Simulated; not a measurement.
Single-point calculation of C2H8FNSi

- system: C2H8FNSi
- method: RKS revPBE/ANO-RCC-VTZP

Some settings of this run were made unusual or wrong on purpose. The geometry comes from this level: PBE0-D4/def2-TZVP.

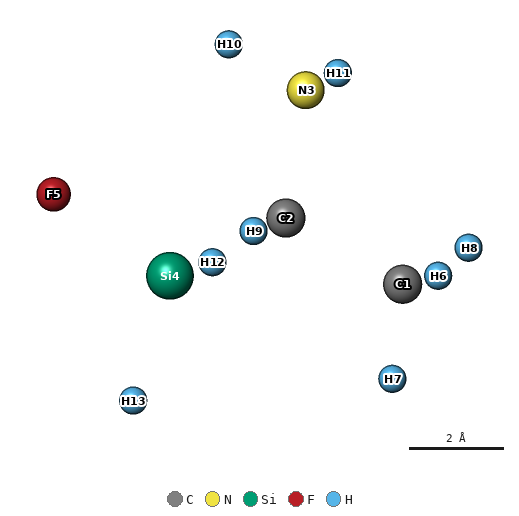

Fig. 1: The structure (ball-and-stick view, seen at a tilt; atoms are numbered from 1 in the order of the input). Sticks are drawn by distance; a stretched bond gets none, so the picture shows separate pieces.

### What the run reported

```csv
quantity,value
outcome,converged
total energy,−14269.9397 eV
SCF solution under orbital rotations,stable
hardware,"4 threads of Intel Xeon, 15 GiB of memory available, shared host"
wall time,15 s (CPU time 54 s)
peak memory,0.57 GiB
```

### What went wrong

This input holds a deliberate fault: the coordinates are scaled as if typed in the wrong unit. The run converged all the same; its numbers are those of the faulty input and shouldn't be used.

### Input
```yaml
crystal:
  periodic: [false, false, false]
  atoms:
    - {symbol: C, position_ang: [-1.477854, -2.238649, 1.081541]}
    - {symbol: C, position_ang: [0.086266, 0.168696, 0.995549]}
    - {symbol: N, position_ang: [2.781374, -0.455471, 1.210555]}
    - {symbol: Si, position_ang: [-0.593665, 2.078063, -1.921341]}
    - {symbol: F, position_ang: [1.286730, 4.464586, -1.933678]}
    - {symbol: H, position_ang: [-1.090906, -3.444451, -0.554967]}
    - {symbol: H, position_ang: [-3.502251, -1.829496, 1.093779]}
    - {symbol: H, position_ang: [-1.017694, -3.322019, 2.778634]}
    - {symbol: H, position_ang: [-0.403467, 1.317893, 2.650138]}
    - {symbol: H, position_ang: [3.860880, 1.125207, 1.153272]}
    - {symbol: H, position_ang: [3.332324, -1.561606, -0.255129]}
    - {symbol: H, position_ang: [-0.008635, 0.546665, -4.206629]}
    - {symbol: H, position_ang: [-3.214551, 3.084628, -2.063570]}
basis:
  gaussian: {orbitals: ANO-RCC-VTZP, fitting: {mean_field: def2-universal-jkfit}}
hamiltonian: {xc: {name: revPBE}}
```

Run as:
```bash
dft run in.yaml --threads 4 --pin off --events-out ev --progress --plain --max-ram 10444MiB
```

### Output
```
Functional definition: revPBE
  name "revPBE"
  cite "Zhang & Yang, Phys. Rev. Lett. 80, 890 (1998) doi:10.1103/PhysRevLett.80.890"
  cite "Perdew, Burke & Ernzerhof, Phys. Rev. Lett. 77, 3865 (1996) doi:10.1103/PhysRevLett.77.3865"
  parameter kappa = 1.245
  parameter beta = 0.06672455060314922
  exchange = pbe_x(kappa = kappa, mu = beta*pi^2/3)
  correlation = pbe_c(beta = beta)
576 factors; integrals over basis functions are off by at most 7.8e-1 eV
mean field evaluation 1: about -14238.6140 eV, gradient 1.0e2 eV
mean field evaluation 2: about -13580.6764 eV, gradient 2.7e2 eV
mean field evaluation 4: about -13627.1495 eV, gradient 2.8e2 eV
mean field evaluation 8: about -14269.7085 eV, gradient 7.1e0 eV
mean field evaluation 16: about -14269.9396 eV, gradient 1.7e-5 eV
mean field evaluation 32: about -14265.3654 eV, gradient 2.1e1 eV
mean field evaluation 64: about -14252.5148 eV, gradient 5.0e1 eV
mean field evaluation 96: about -14253.5889 eV, gradient 5.4e1 eV
mean field evaluation 128: about -14264.9192 eV, gradient 2.7e1 eV
mean field -14269.93956357 eV, -524.4106064487 hartree, gradient 1.7e-5 eV, S^2 0.000000; 7 other end points of the search recorded, 0 dependent functions left out
reference -14269.93974313 eV, -524.4106130476 hartree; 25, 25 occupied and 241, 241 virtual orbitals, 576 factors
Total energy: -14269.93974313 eV, -524.4106130476 hartree
Relativity: scalar
```
